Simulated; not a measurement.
# CCSD(T)/def2-TZVP run of CH4O (methanol)

What is the vertical ionisation energy of CH4O (methanol) at CCSD(T)/def2-TZVP? 

The calculation is run with an electronic-structure code.

55 further runs of the same task are left out: 55 set aside as unsound or not needed.

**What was measured.**

NIST CCCBDB quotes, for the gas: vertical ionisation energy 10.96 eV.

How close the calculation comes is told below.

### 1 Starting point

CH4O has 6 atoms, charge 0, and is taken as a singlet. SMILES: `CO`. The coordinates come from a PBE0-D4/def2-TZVP relaxation.

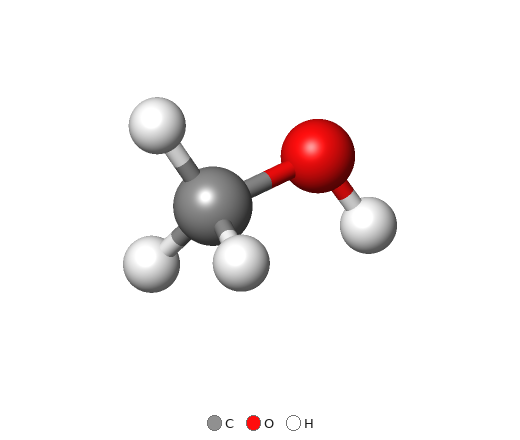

Viewed from a chosen angle; carbon grey, oxygen red, hydrogen white.

### 2 The energy at CCSD(T)/def2-TZVP

Input file job.yaml:

```yaml
crystal:
  periodic: [false, false, false]
  atoms:
    - symbol: C
      position_ang: [-0.088400, -0.207400, -0.275700]
    - symbol: O
      position_ang: [-0.165000, 0.316500, 1.030100]
    - symbol: H
      position_ang: [-0.864700, -0.968400, -0.360900]
    - symbol: H
      position_ang: [0.878800, -0.683600, -0.479200]
    - symbol: H
      position_ang: [-0.272700, 0.554400, -1.043400]
    - symbol: H
      position_ang: [0.512100, 0.988500, 1.129100]
basis:
  gaussian:
    orbitals: def2-TZVP
correlation:
  method: ccsd_t
  frozen_orbitals: {C: 1, H: 0, O: 1}
accuracy: high
scf:
  omitted_lower_state_checks: [cluster_reference, increment]
```

The run is started by

```bash
$ dft run job.yaml --threads 1 --pin off --max-ram 3480MiB --events-out events.jsonl --progress --plain --runs-dir runs
```

What it wrote:

```text
Warning: RAYON_NUM_THREADS=1 ignored (pool sized by the plan → 1); use --threads N
Functional definition: HF
  name "HF"
  exchange = exact_x
  correlation = 0
these checks for a lower state are left out or cut short: cluster_reference, increment
1577 factors; integrals over basis functions are off by at most 3.8e-9 eV
mean field evaluation 1: about -3130.0738 eV, gradient 3.0e1 eV
mean field evaluation 2: about -3130.0749 eV, gradient 3.0e1 eV
mean field evaluation 4: about -3131.8035 eV, gradient 2.6e0 eV
mean field evaluation 8: about -3131.8233 eV, gradient 8.6e-5 eV
mean field -3131.82333559 eV, -115.0923847567 hartree, gradient 6.9e-9 eV, S^2 0.000000; 0 other end points of the search recorded, 0 dependent functions left out
2 core orbitals not correlated: weight in the atoms' cores, before any rotation towards them, 1.000 or more for the frozen orbitals, at most 0.000 for the correlated occupied ones
reference -3131.82333559 eV, -115.0923847567 hartree; 7, 7 occupied and 77, 77 virtual orbitals, 1577 factors
second order -11.29705906 eV of doubles, -0.00000000 eV of singles
cycle   1  -11.54631173 eV  change   -2.5e-1 eV  update   6.1e-2
cycle   2  -11.81053121 eV  change   -2.6e-1 eV  update   1.7e-2
cycle   3  -11.85464889 eV  change   -4.4e-2 eV  update   6.8e-3
cycle   4  -11.85251117 eV  change    2.1e-3 eV  update   1.4e-3
cycle   5  -11.85312924 eV  change   -6.2e-4 eV  update   5.2e-4
cycle   6  -11.85325948 eV  change   -1.3e-4 eV  update   1.5e-4
cycle   7  -11.85321033 eV  change    4.9e-5 eV  update   5.3e-5
cycle   8  -11.85321573 eV  change   -5.4e-6 eV  update   2.0e-5
cycle   9  -11.85321390 eV  change    1.8e-6 eV  update   5.5e-6
cycle  10  -11.85321023 eV  change    3.7e-6 eV  update   1.7e-6
cycle  11  -11.85321148 eV  change   -1.2e-6 eV  update   5.7e-7
cycle  12  -11.85321154 eV  change   -6.4e-8 eV  update   1.4e-7
cycle  13  -11.85321173 eV  change   -1.9e-7 eV  update   5.6e-8
cycle  14  -11.85321180 eV  change   -6.4e-8 eV  update   2.6e-8
cycle  15  -11.85321180 eV  change    1.1e-9 eV  update   1.7e-8
cycle  16  -11.85321235 eV  change   -5.6e-7 eV  update   1.0e-7
cycle  17  -11.85321240 eV  change   -4.7e-8 eV  update   2.3e-8
cycle  18  -11.85321242 eV  change   -2.6e-8 eV  update   6.8e-9
cycle  19  -11.85321243 eV  change   -3.1e-9 eV  update   2.1e-9
cycle  20  -11.85321243 eV  change  -1.9e-10 eV  update  6.6e-10
perturbative correction -0.37679568 eV, -0.0138469860 hartree
Total energy: -3144.05334370 eV, -115.5418292650 hartree
Checks for a lower state left out: cluster_reference, increment
```

It took 6.9 s on 1 thread of Arm Neoverse V2, shared host; peak memory 0.51 GiB.

### 3 The doublet cation, same level

Input file input.yaml:

```yaml
crystal:
  periodic: [false, false, false]
  atoms:
    - symbol: C
      position_ang: [-0.088400, -0.207400, -0.275700]
    - symbol: O
      position_ang: [-0.165000, 0.316500, 1.030100]
    - symbol: H
      position_ang: [-0.864700, -0.968400, -0.360900]
    - symbol: H
      position_ang: [0.878800, -0.683600, -0.479200]
    - symbol: H
      position_ang: [-0.272700, 0.554400, -1.043400]
    - symbol: H
      position_ang: [0.512100, 0.988500, 1.129100]
basis:
  gaussian:
    orbitals: def2-TZVP
total_charge: 1
magnetization:
  spin_polarized: true
  initial_magnetization: 1
correlation:
  method: ccsd_t
  frozen_orbitals: {C: 1, H: 0, O: 1}
accuracy: high
scf:
  omitted_lower_state_checks: [cluster_reference, increment]
```

The run is started by

```bash
$ dft run input.yaml --threads 1 --pin off --max-ram 3480MiB --events-out events.jsonl --progress --plain --runs-dir runs
```

What it wrote:

```text
Warning: RAYON_NUM_THREADS=1 ignored (pool sized by the plan → 1); use --threads N
[... 4 set-up lines as earlier in the session ...]
these checks for a lower state are left out or cut short: cluster_reference, increment
1577 factors; integrals over basis functions are off by at most 3.8e-9 eV
mean field evaluation 1: about -3116.6164 eV, gradient 3.3e1 eV
mean field evaluation 2: about -3116.6175 eV, gradient 3.3e1 eV
mean field evaluation 4: about -3121.3487 eV, gradient 4.3e0 eV
mean field evaluation 8: about -3122.1204 eV, gradient 7.5e-1 eV
mean field evaluation 16: about -3122.1289 eV, gradient 1.6e-8 eV
mean field -3122.12893371 eV, -114.7361220588 hartree, gradient 1.6e-8 eV, S^2 0.761885; 2 other end points of the search recorded, 0 dependent functions left out
2 core orbitals not correlated: weight in the atoms' cores, before any rotation towards them, 1.000 or more for the frozen orbitals, at most 0.000 for the correlated occupied ones
reference -3122.12893371 eV, -114.7361220588 hartree; 7, 6 occupied and 77, 78 virtual orbitals, 1577 factors
second order -9.70104062 eV of doubles, -0.00000000 eV of singles
cycle   1  -10.23221045 eV  change   -5.3e-1 eV  update   7.5e-2
cycle   2  -10.53856272 eV  change   -3.1e-1 eV  update   2.8e-2
cycle   3  -10.61314441 eV  change   -7.5e-2 eV  update   2.5e-2
cycle   4  -10.63557200 eV  change   -2.2e-2 eV  update   1.6e-2
cycle   5  -10.64571199 eV  change   -1.0e-2 eV  update   6.4e-3
cycle   6  -10.64665781 eV  change   -9.5e-4 eV  update   1.5e-3
cycle   7  -10.64676569 eV  change   -1.1e-4 eV  update   5.4e-4
cycle   8  -10.64674753 eV  change    1.8e-5 eV  update   1.6e-4
cycle   9  -10.64669663 eV  change    5.1e-5 eV  update   5.3e-5
cycle  10  -10.64671340 eV  change   -1.7e-5 eV  update   1.6e-5
cycle  11  -10.64671968 eV  change   -6.3e-6 eV  update   6.0e-6
cycle  12  -10.64671482 eV  change    4.9e-6 eV  update   2.1e-6
cycle  13  -10.64671400 eV  change    8.2e-7 eV  update   7.2e-7
cycle  14  -10.64671340 eV  change    6.1e-7 eV  update   2.5e-7
cycle  15  -10.64671353 eV  change   -1.3e-7 eV  update   9.3e-8
cycle  16  -10.64671365 eV  change   -1.3e-7 eV  update   4.9e-8
cycle  17  -10.64671369 eV  change   -3.3e-8 eV  update   3.1e-8
cycle  18  -10.64671371 eV  change   -1.9e-8 eV  update   7.6e-8
cycle  19  -10.64671374 eV  change   -3.1e-8 eV  update   2.7e-8
cycle  20  -10.64671374 eV  change   -2.1e-9 eV  update   1.7e-8
cycle  21  -10.64671373 eV  change    1.4e-8 eV  update   1.4e-8
cycle  22  -10.64671371 eV  change    1.6e-8 eV  update   1.0e-8
cycle  23  -10.64671371 eV  change   1.7e-11 eV  update   5.7e-9
cycle  24  -10.64671372 eV  change   -7.9e-9 eV  update   3.3e-9
cycle  25  -10.64671372 eV  change   -3.1e-9 eV  update   1.4e-9
cycle  26  -10.64671372 eV  change  -2.2e-10 eV  update  5.1e-10
perturbative correction -0.33569103 eV, -0.0123364179 hartree
Total energy: -3133.11133846 eV, -115.1397179893 hartree
Checks for a lower state left out: cluster_reference, increment
```

Run time: 23 s. Hardware: 1 thread of Arm Neoverse V2, shared host; peak memory 0.92 GiB.

### 4 Summary of results

At CCSD(T)/def2-TZVP, 2 core orbitals frozen:

| quantity | value |
| --- | --- |
| singlet CH4O: total energy | -115.54183 Eh |
| singlet CH4O: correlation energy (2 core orbitals frozen) | -449.4 mEh |
| singlet CH4O: (T) correction | -13.85 mEh |
| singlet CH4O: T1 diagnostic | 0.009 |
| doublet cation: total energy | -115.13972 Eh |
| doublet cation: correlation energy (2 core orbitals frozen) | -403.6 mEh |
| doublet cation: (T) correction | -12.34 mEh |
| doublet cation: ⟨S²⟩ of the reference determinant | 0.762 |
| doublet cation: T1 diagnostic | 0.035 |
| vertical ionisation energy (to the doublet cation) | 10.942 eV |

Removing an electron at fixed nuclei costs 10.94 eV (252 kcal/mol). The measured vertical value is 10.96 eV (NIST CCCBDB): this level is 0.02 eV (0.2 %) too low. The triples (singlet CH4O) make up 3.1 % of the correlation energy. The triples (doublet cation) make up 3.1 % of the correlation energy.
